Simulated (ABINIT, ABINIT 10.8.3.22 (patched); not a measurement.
# LiBr (Fm-3m): RPA correlation energy against the basis

Wanted: RPA correlation energy of LiBr (Fm-3m), with cost.

Method: PBE and many-body steps on it, plane waves, in ABINIT 10.8.3.22 (patched build).

## Step 1: Set-up

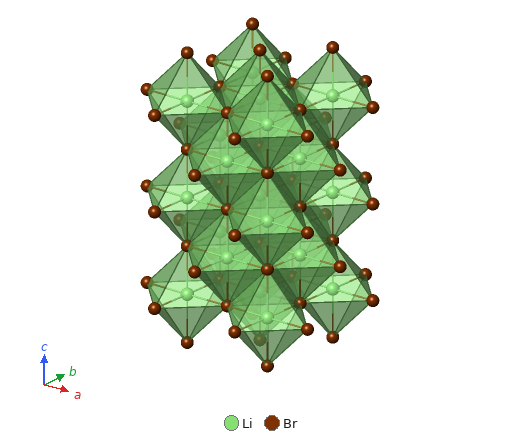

The cell as given, from a free direction (lithium green, bromine brown). 1×1×2 cells are drawn. This picture shows the conventional cell, with its axes. Some periodic images of atoms are drawn too.

The cell and positions come from the Crystallography Open Database and are kept as given unless a step says otherwise.

## Step 2: Empty states on the mesh, 4×4×4 mesh, 255 bands

This step: ABINIT 10.8.3.22 (patched build); DFT, PBE, plane waves, norm-conserving pseudopotentials.

The sums over transitions need many empty states on a uniform mesh; this step solves for them.

run.abi

```
acell 3*1.0 Angstrom
rprim 
  0.000000000000 2.750650000000 2.750650000000
  2.750650000000 0.000000000000 2.750650000000
  2.750650000000 2.750650000000 0.000000000000
ntypat 2
znucl 3 35
natom 2
typat 1 2
xred 
  0.000000000000 0.000000000000 0.000000000000
  0.500000000000 0.500000000000 0.500000000000
pp_dirpath "pseudos"
pseudos "Li.upf, Br.upf"
ecut 33
ngkpt 4 4 4
nshiftk 1
shiftk 0 0 0
kptopt 1
chksymbreak 0
iscf -2
irdden 1
istwfk *1
nband 255
nbdbuf 22
tolwfr 1e-09
nstep 60
prtvol 0
indata_prefix "in"
outdata_prefix "out"
tmpdata_prefix "tmp"
```

Command:

```bash
$ abinit run.abi > log
```

Numbers of over 12 decimals in the logs are rounded to 6 here.

Output:

```text
.Version 10.8.3.22 of ABINIT. v10.8.2 released Aug 2026.

 Symmetries : space group Fm -3 m (#225); Bravais cF (face-center cubic)
[... echo of the input left out ...]
== DATASET  1 ==================================================================
-   mpi_nproc: 1, omp_nthreads: -1 (-1 if OMP is not activated)

--- !DatasetInfo
iteration_state: {dtset: 1, }
dimensions: {natom: 2, nkpt: 8, mband: 255, nsppol: 1, nspinor: 1, nspden: 1, mpw: 2637, }
cutoff_energies: {ecut:  33.0, pawecutdg:  -1.0, }
electrons: {nelect:   1.00000000E+01, charge:   0.00000000E+00, occopt:   1.00000000E+00, tsmear:   1.00000000E-02, }

 Real(R)+Recip(G) space primitive vectors, cartesian coordinates (Bohr,Bohr^-1):
 R(1)=  0.0000000  5.1979752  5.1979752  G(1)= -0.0961913  0.0961913  0.0961913
 R(2)=  5.1979752  0.0000000  5.1979752  G(2)=  0.0961913 -0.0961913  0.0961913
 R(3)=  5.1979752  5.1979752  0.0000000  G(3)=  0.0961913  0.0961913 -0.0961913
 Unit cell volume ucvol=  2.8088762E+02 bohr^3
 Angles (23,13,12)=  6.00000000E+01  6.00000000E+01  6.00000000E+01 degrees

 getcut: wavevector=  0.0000  0.0000  0.0000  ngfft=  40  40  40
         ecut(hartree)=     33.000   => boxcut(ratio)=   2.10421

--- Pseudopotential description ------------------------------------------------
- Li Generated using ONCVPSP code by D. R. Hamann
-  3.00000   3.00000  171031                  znucl, zion, pspdat
12 -101130 1 -1 1944                          pspcod,pspxc,lmax,lloc,mmax
     nproj     2     2     0
  pspatm : epsatm=    2.74360059
         --- l  ekb(1:nproj) -->
             0   -4.951544   -1.544797
             1   -2.250661   -0.474685
 pspatm: atomic psp has been read  and splines computed

- Br Generated using ONCVPSP code by D. R. Hamann
- 35.00000   7.00000  171031                  znucl, zion, pspdat
12 -101130 2 -1 1098                          pspcod,pspxc,lmax,lloc,mmax
     nproj     2     2     2
  pspatm : epsatm=   11.64859065
         --- l  ekb(1:nproj) -->
             0    8.455549    0.878460
[...]
pspatm: atomic psp has been read  and splines computed

--------------------------------------------------------------------------------

================================================================================
 prteigrs : about to open file out_EIG
 Non-SCF case, kpt    1 (  0.00000  0.00000  0.00000), residuals and eigenvalues=
  1.04E-10  1.13E-10  1.35E-10  2.67E-10  9.29E-10  2.35E-10  3.92E-11  5.77E-11
  4.40E-11  2.00E-10  1.35E-10  9.98E-10  1.49E-10  6.69E-10  1.25E-10  6.60E-10
  1.55E-10  1.04E-10  7.60E-10  4.91E-11  7.46E-11  1.89E-10  9.78E-11  5.66E-10
[...]
1.27E-05  1.83E-05  1.14E-06  6.22E-06  2.34E-05  1.28E-05  1.07E-04
 -1.6073E+00 -4.7083E-01  2.2829E-02  2.2829E-02  2.2829E-02  2.0430E-01
  4.0939E-01  4.0939E-01  4.0939E-01  4.7298E-01  4.7298E-01  4.7298E-01
  5.0909E-01  5.0909E-01  5.3549E-01  8.4102E-01  1.1043E+00  1.1043E+00
[...]
6.3913E+00  6.3914E+00  6.3958E+00  6.3958E+00  6.4082E+00  6.4082E+00
  6.4083E+00  6.4152E+00  6.4152E+00  6.4153E+00  6.4285E+00  6.4286E+00
[...]
prteigrs : prtvol=0 or 1, do not print more k-points.

--- !ResultsGS
iteration_state: {dtset: 1, }
comment   : Summary of ground state results
lattice_vectors:
- [  0.0000000,   5.1979752,   5.1979752, ]
- [  5.1979752,   0.0000000,   5.1979752, ]
- [  5.1979752,   5.1979752,   0.0000000, ]
lattice_lengths: [   7.35105,    7.35105,    7.35105, ]
lattice_angles: [ 60.000,  60.000,  60.000, ] # degrees, (23, 13, 12)
lattice_volume:   2.8088762E+02
convergence: {deltae:  0.000E+00, res2:  0.000E+00, residm:  9.983E-10, diffor:  0.000E+00, }
etotal    :  -2.30510544E+01
entropy   :   0.00000000E+00
fermie    :   2.28292420E-02
cartesian_stress_tensor: null
pressure_GPa: null
xred      :
- [  0.0000E+00,   0.0000E+00,   0.0000E+00, Li]
- [  5.0000E-01,   5.0000E-01,   5.0000E-01, Br]
cartesian_forces: null
force_length_stats: {min: null, max: null, mean: null, }

 Integrated electronic density in atomic spheres:
 ------------------------------------------------
 Atom  Sphere_radius  Integrated_density
[...]
================================================================================

 ----iterations are completed or convergence reached----

 Mean square residual over all n,k,spin=   36.440E-11; max=  99.827E-11
 reduced coordinates (array xred) for    2 atoms
       0.000000000000      0.000000000000      0.000000000000
       0.500000000000      0.500000000000      0.500000000000

 cartesian coordinates (angstrom) at end:
    1      0.000000     0.000000     0.000000
    2      2.750650     2.750650     2.750650
 length scales=  1.889726125908  1.889726125908  1.889726125908 bohr
              =  1.000000000000  1.000000000000  1.000000000000 angstroms
 prteigrs : about to open file out_EIG
 Eigenvalues (hartree) for nkpt=   8  k points:
 kpt#   1, nband=255, wtk=  0.01563, kpt=  0.0000  0.0000  0.0000 (reduced coord)
[...]
6.29370    6.29370    6.29572    6.31185    6.31185    6.31185    6.32427    6.39134
   6.39134    6.39136    6.39580    6.39581    6.40818    6.40822    6.40827    6.41518
   6.41521    6.41526    6.42850    6.42861    6.42867    6.42909    6.42949
 prteigrs : prtvol=0 or 1, do not print more k-points.

== END DATASET(S) ==============================================================
================================================================================

 -outvars: echo values of variables after computation  --------
            nband         255
             nkpt           8
          spgroup         225
 [... the other variables as echoed above ...]

 Calculation completed.
```

The job ended after 2.8 min (1 MPI rank of Arm Neoverse V2, shared host; peak memory 0.14 GiB).

Numbers from this step:

| Property | Result |
| --- | --- |
| gap | 4.938 eV |
| k of the valence top | 0, 0, 0 |
| k of the conduction bottom | 0, 0, 0 |
| least direct gap | 4.938 eV |
| k points computed | 8 |
| lowest point of the top converged band, above the valence top | 170.6391 eV |

On this mesh the gap is 4.938 eV.

The density comes from a self-consistent run that is not shown.

## Step 3: RPA energy: 4×4×4 mesh, 42 bands, screening to 65.3 eV

The RPA dielectric matrix is built and inverted for each q.

This step: RPA screening on PBE, plane waves, norm-conserving pseudopotentials.

run.abi: that of step 2 with these lines changed.

```diff
@@ -20,10 +20,15 @@
 chksymbreak 0
-iscf -2
-irdden 1
 istwfk *1
-nband 255
-nbdbuf 22
-tolwfr 1e-09
-nstep 60
-prtvol 0
+occopt 1
+irdwfk 1
+optdriver 3
+nband 42
+ecuteps 2.4
+inclvkb 2
+awtr 1
+symchi 1
+gwcalctyp 1
+nfreqre 0
+nfreqim 8
+gwrpacorr 1
 indata_prefix "in"
```

Command:

```bash
$ abinit run.abi > log
```

Output:

```text
.Version 10.8.3.22 of ABINIT. v10.8.2 released Aug 2026.

 Symmetries : space group Fm -3 m (#225); Bravais cF (face-center cubic)
[... echo of the input left out ...]
== DATASET  1 ==================================================================
-   mpi_nproc: 1, omp_nthreads: -1 (-1 if OMP is not activated)

--- !DatasetInfo
iteration_state: {dtset: 1, }
dimensions: {natom: 2, nkpt: 8, mband: 42, nsppol: 1, nspinor: 1, nspden: 1, mpw: 2637, }
cutoff_energies: {ecut:  33.0, pawecutdg:  -1.0, }
electrons: {nelect:   1.00000000E+01, charge:   0.00000000E+00, occopt:   1.00000000E+00, tsmear:   1.00000000E-02, }

 SCREENING: Calculation of the susceptibility and dielectric matrices

 Based on a program developped by R.W. Godby, V. Olevano, G. Onida, and L. Reining.
 Incorporated in ABINIT by V. Olevano, G.-M. Rignanese, and M. Torrent.
.Using double precision arithmetic ; gwpc =  8

[... cell and pseudopotentials left out ...]
--------------------------------------------------------------------------------

 ==== K-mesh for the wavefunctions ====
 Number of points in the irreducible wedge :     8
[... list of points left out ...]
 Together with 48 symmetry operations and time-reversal symmetry
 yields    64 points in the full Brillouin Zone.

 ==== Q-mesh for the screening function ====
 Number of points in the irreducible wedge :     8
[... list of points left out ...]
 Together with 48 symmetry operations and time-reversal symmetry
 yields    64 points in the full Brillouin Zone.

 setmesh: FFT mesh size selected  =    24x   24x   24
          total number of points  =        13824

 vcoul_init : cutoff-mode = AUXILIARY_FUNCTION
 q-points for optical limit:   1
     1)      0.000010    0.000020    0.000030

- screening: taking advantage of time-reversal symmetry
- Maximum band index for partially occupied states nbvw = 5
- Remaining bands to be divided among processors   nbcw = 37
- Number of bands treated by each node ~37

 Number of electrons calculated from density =   10.0000; Expected =   10.0000
 average of density, n =  0.035601
 r_s =    1.8857
 omega_plasma =   18.2008 [eV]

 calculating chi0 at frequencies [eV] :
  1    0.000000E+00    0.000000E+00
  2    0.000000E+00    1.343289E+03
  3    0.000000E+00    2.404413E+02
[...]
8    0.000000E+00    3.079585E+00
  9    0.000000E+00    5.512287E-01

--------------------------------------------------------------------------------
  q-point number  1        q = ( 0.000000, 0.000000, 0.000000) [r.l.u.]
--------------------------------------------------------------------------------
[... chi0 elements left out ...]
  [... further frequencies ...]

 For q-point:  0.000010 0.000020 0.000030
  dielectric constant =   3.3258
  dielectric constant without local fields =   3.9304

  Average fulfillment of the sum rule on Im[epsilon] for q-point    1 :     69.68  [%]
[... wings left out ...]
  q-point number  2        q = ( 0.250000, 0.000000, 0.000000) [r.l.u.]
--------------------------------------------------------------------------------
[... chi0 elements left out ...]
  [... further frequencies ...]

  Average fulfillment of the sum rule on Im[epsilon] for q-point    2 :     84.78  [%]

 [... 6 further q-points ...]
```

The job ended after 7.7 s (1 MPI rank; peak memory 0.15 GiB).

This step gave:

* ε∞ with local fields, on this mesh, along the program's q direction: 3.326
* the same without local fields: 3.930
* plasma frequency: 18.20 eV
* plane waves in the screening matrix: 59
* RPA correlation energy: -6.994 eV

Local fields lower ε∞ by 15 %. On a Γ-centred mesh this coarse the value itself is usually too large, while a short band sum pulls it down.

## Step 4: RPA energy: 4×4×4 mesh, 85 bands, screening to 108.8 eV

run.abi: that of step 3 with these lines changed.

```diff
@@ -24,4 +24,4 @@
 optdriver 3
-nband 42
-ecuteps 2.4
+nband 85
+ecuteps 4
 inclvkb 2
```

Command:

```bash
$ abinit run.abi > log
```

Output:

```text
.Version 10.8.3.22 of ABINIT. v10.8.2 released Aug 2026.

 Symmetries : space group Fm -3 m (#225); Bravais cF (face-center cubic)
[... echo of the input left out ...]
== DATASET  1 ==================================================================
-   mpi_nproc: 1, omp_nthreads: -1 (-1 if OMP is not activated)

--- !DatasetInfo
iteration_state: {dtset: 1, }
dimensions: {natom: 2, nkpt: 8, mband: 85, nsppol: 1, nspinor: 1, nspden: 1, mpw: 2637, }
cutoff_energies: {ecut:  33.0, pawecutdg:  -1.0, }
electrons: {nelect:   1.00000000E+01, charge:   0.00000000E+00, occopt:   1.00000000E+00, tsmear:   1.00000000E-02, }

 SCREENING: Calculation of the susceptibility and dielectric matrices

 Based on a program developped by R.W. Godby, V. Olevano, G. Onida, and L. Reining.
 Incorporated in ABINIT by V. Olevano, G.-M. Rignanese, and M. Torrent.
.Using double precision arithmetic ; gwpc =  8

[... cell and pseudopotentials left out ...]
--------------------------------------------------------------------------------

 ==== K-mesh for the wavefunctions ====
 Number of points in the irreducible wedge :     8
[...]
- Number of bands treated by each node ~80

 Number of electrons calculated from density =   10.0000; Expected =   10.0000
 average of density, n =  0.035601
 r_s =    1.8857
 omega_plasma =   18.2008 [eV]

 calculating chi0 at frequencies [eV] :
  1    0.000000E+00    0.000000E+00
  2    0.000000E+00    1.343289E+03
  3    0.000000E+00    2.404413E+02
[...]
8    0.000000E+00    3.079585E+00
  9    0.000000E+00    5.512287E-01

--------------------------------------------------------------------------------
  q-point number  1        q = ( 0.000000, 0.000000, 0.000000) [r.l.u.]
--------------------------------------------------------------------------------
[... chi0 elements left out ...]
  [... further frequencies ...]

 For q-point:  0.000010 0.000020 0.000030
  dielectric constant =   3.3225
  dielectric constant without local fields =   3.9323

  Average fulfillment of the sum rule on Im[epsilon] for q-point    1 :     84.70  [%]
[... wings left out ...]
  q-point number  2        q = ( 0.250000, 0.000000, 0.000000) [r.l.u.]
--------------------------------------------------------------------------------
[... chi0 elements left out ...]
  [... further frequencies ...]

  Average fulfillment of the sum rule on Im[epsilon] for q-point    2 :     92.64  [%]

 [... 6 further q-points ...]
```

Run time: 24 s. Hardware: 1 MPI rank; peak memory 0.26 GiB.

Numbers from this step:

- ε∞ with local fields, on this mesh, along the program's q direction: 3.322
- the same without local fields: 3.932
- plasma frequency: 18.20 eV
- plane waves in the screening matrix: 113
- RPA correlation energy: -8.937 eV

## Step 5: RPA energy: 4×4×4 mesh, 153 bands, screening to 163.3 eV

run.abi: that of step 4 with these lines changed.

```diff
@@ -24,4 +24,4 @@
 optdriver 3
-nband 85
-ecuteps 4
+nband 153
+ecuteps 6
 inclvkb 2
```

Command:

```bash
$ abinit run.abi > log
```

Output:

```text
.Version 10.8.3.22 of ABINIT. v10.8.2 released Aug 2026.

 Symmetries : space group Fm -3 m (#225); Bravais cF (face-center cubic)
[... echo of the input left out ...]
== DATASET  1 ==================================================================
-   mpi_nproc: 1, omp_nthreads: -1 (-1 if OMP is not activated)

--- !DatasetInfo
iteration_state: {dtset: 1, }
dimensions: {natom: 2, nkpt: 8, mband: 153, nsppol: 1, nspinor: 1, nspden: 1, mpw: 2637, }
cutoff_energies: {ecut:  33.0, pawecutdg:  -1.0, }
[...]
[... chi0 elements left out ...]
  [... further frequencies ...]

 For q-point:  0.000010 0.000020 0.000030
  dielectric constant =   3.3219
  dielectric constant without local fields =   3.9329

  Average fulfillment of the sum rule on Im[epsilon] for q-point    1 :     92.34  [%]
[... wings left out ...]
  q-point number  2        q = ( 0.250000, 0.000000, 0.000000) [r.l.u.]
--------------------------------------------------------------------------------
[... chi0 elements left out ...]
  [... further frequencies ...]

  Average fulfillment of the sum rule on Im[epsilon] for q-point    2 :     97.35  [%]

 [... 6 further q-points ...]
```

Elapsed: 71 s, on 1 MPI rank; peak memory 0.49 GiB.

Numbers from this step:

- ε∞ with local fields, on this mesh, along the program's q direction: 3.322
- the same without local fields: 3.933
- plasma frequency: 18.20 eV
- plane waves in the screening matrix: 181
- RPA correlation energy: -10.13 eV

## Step 6: RPA energy: 4×4×4 mesh, 233 bands, screening to 215 eV

run.abi: that of step 5 with these lines changed.

```diff
@@ -24,4 +24,4 @@
 optdriver 3
-nband 153
-ecuteps 6
+nband 233
+ecuteps 7.9
 inclvkb 2
```

Command:

```bash
$ abinit run.abi > log
```

Output:

```text
.Version 10.8.3.22 of ABINIT. v10.8.2 released Aug 2026.

 Symmetries : space group Fm -3 m (#225); Bravais cF (face-center cubic)
[... echo of the input left out ...]
== DATASET  1 ==================================================================
-   mpi_nproc: 1, omp_nthreads: -1 (-1 if OMP is not activated)

--- !DatasetInfo
iteration_state: {dtset: 1, }
dimensions: {natom: 2, nkpt: 8, mband: 233, nsppol: 1, nspinor: 1, nspden: 1, mpw: 2637, }
cutoff_energies: {ecut:  33.0, pawecutdg:  -1.0, }
[...]
[... chi0 elements left out ...]
  [... further frequencies ...]

 For q-point:  0.000010 0.000020 0.000030
  dielectric constant =   3.3216
  dielectric constant without local fields =   3.9331

  Average fulfillment of the sum rule on Im[epsilon] for q-point    1 :     96.24  [%]
[... wings left out ...]
  q-point number  2        q = ( 0.250000, 0.000000, 0.000000) [r.l.u.]
--------------------------------------------------------------------------------
[... chi0 elements left out ...]
  [... further frequencies ...]

  Average fulfillment of the sum rule on Im[epsilon] for q-point    2 :    100.13  [%]

 [... 6 further q-points ...]
```

It took 3.9 min on 1 MPI rank; peak memory 0.93 GiB.

Numbers from this step:

```yaml
eps_infinity_with_local_fields_on_this_mesh_along_the_program_s_q_direction: 3.322
the_same_without_local_fields: 3.933
plasma_frequency: 18.20 eV
plane_waves_in_the_screening_matrix: 307
rpa_correlation_energy: -10.94 eV
```

## Step 7: RPA energy: 4×4×4 mesh, 85 bands, screening to 136.1 eV, 2 frequencies

run.abi: that of step 6 with these lines changed.

```diff
@@ -24,4 +24,4 @@
 optdriver 3
-nband 233
-ecuteps 7.9
+nband 85
+ecuteps 5
 inclvkb 2
@@ -31,3 +31,3 @@
 nfreqre 0
-nfreqim 8
+nfreqim 2
 gwrpacorr 1
```

Command:

```bash
$ abinit run.abi > log
```

Output:

```text
.Version 10.8.3.22 of ABINIT. v10.8.2 released Aug 2026.

 Symmetries : space group Fm -3 m (#225); Bravais cF (face-center cubic)
[... echo of the input left out ...]
== DATASET  1 ==================================================================
-   mpi_nproc: 1, omp_nthreads: -1 (-1 if OMP is not activated)

--- !DatasetInfo
iteration_state: {dtset: 1, }
dimensions: {natom: 2, nkpt: 8, mband: 85, nsppol: 1, nspinor: 1, nspden: 1, mpw: 2637, }
cutoff_energies: {ecut:  33.0, pawecutdg:  -1.0, }
[...]
[... chi0 elements left out ...]
  [... further frequencies ...]

 For q-point:  0.000010 0.000020 0.000030
  dielectric constant =   3.3212
  dielectric constant without local fields =   3.9323

  Average fulfillment of the sum rule on Im[epsilon] for q-point    1 :     83.83  [%]
[... wings left out ...]
  q-point number  2        q = ( 0.250000, 0.000000, 0.000000) [r.l.u.]
--------------------------------------------------------------------------------
[... chi0 elements left out ...]
  [... further frequencies ...]

  Average fulfillment of the sum rule on Im[epsilon] for q-point    2 :     92.32  [%]

 [... 6 further q-points ...]
```

Run time: 22 s. Hardware: 1 MPI rank; peak memory 0.3 GiB.

This step gave:

| Property | Result |
| --- | --- |
| ε∞ with local fields, on this mesh, along the program's q direction | 3.321 |
| the same without local fields | 3.932 |
| plasma frequency | 18.20 eV |
| plane waves in the screening matrix | 169 |
| RPA correlation energy | -9.572 eV |

## Step 8: The rungs together

Times are wall times on 1 MPI rank of Arm Neoverse V2, shared host, good to a factor of about two.

| bands | cutoff (eV) | plane waves | frequencies | E_c (eV/atom) | time |
| --- | --- | --- | --- | --- | --- |
| 42 | 65.3 | 59 | 8 | -3.497 | 7.7 s |
| 85 | 108.8 | 113 | 8 | -4.469 | 24 s |
| 153 | 163.3 | 181 | 8 | -5.064 | 71 s |
| 233 | 215 | 307 | 8 | -5.469 | 3.9 min |
| 85 | 136.1 | 169 | 2 | -4.786 | 22 s |

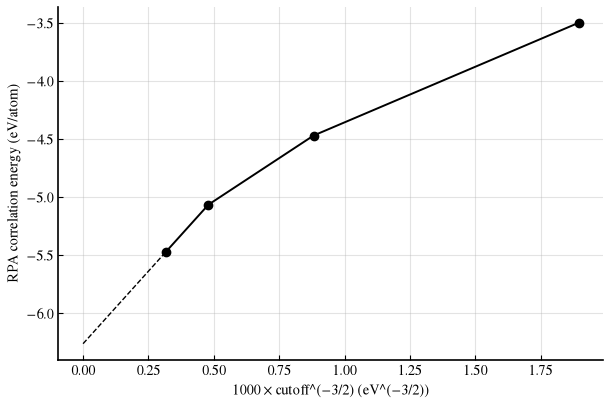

Correlation energy against the cutoff to the power −3/2; dashed, the line to the limit.

## Step 9: What came out

```json
{
 "4×4×4 mesh, 42 bands, screening to 65.3 eV": "-3.497 eV/atom",
 "4×4×4 mesh, 85 bands, screening to 108.8 eV": "-4.469 eV/atom",
 "4×4×4 mesh, 153 bands, screening to 163.3 eV": "-5.064 eV/atom",
 "4×4×4 mesh, 233 bands, screening to 215 eV": "-5.469 eV/atom",
 "limit by the two highest rungs": "-6.26 eV/atom"
}
```

In words: Rows off the diagonal of bands and cutoff are checks and stay out of the ladder. The energy is still falling: −0.405 eV/atom over the last rung. A line in cutoff^(−3/2) puts the limit near -6.26 eV/atom, 14 % beyond the top rung; the pair below gives -5.77, so the estimate is rough. The value holds the valence electrons of these pseudopotentials alone, on one mesh; differences between structures converge far faster than the total.

[Paths, hosts, dates, memory and timing lines, banners, echoed tables and standing remarks are left out of the program output.]

[Logs are printed without paths, hosts, clocks, repeated set-up lines and the standing remarks that a program may print on its own settings, such as how far it seeks lower states.]

[Runs of the session that timed out or met a known fault of the program may be left out.]

[Hosts, paths, dates, database ids (printed as entryN), source tags and the programs' standing remarks are cut or masked in the printed files.]

[G0W0 gaps are taken among the corrected bands and points alone; a level outside them can change the order at an edge.]

[Where the unnamed code stands beside ABINIT at settings called matched, ABINIT's density can come from a denser mesh and the files from another edition; pairs whose starting gaps differed by over 0.03 eV were left out, so agreement reads better than it is.]
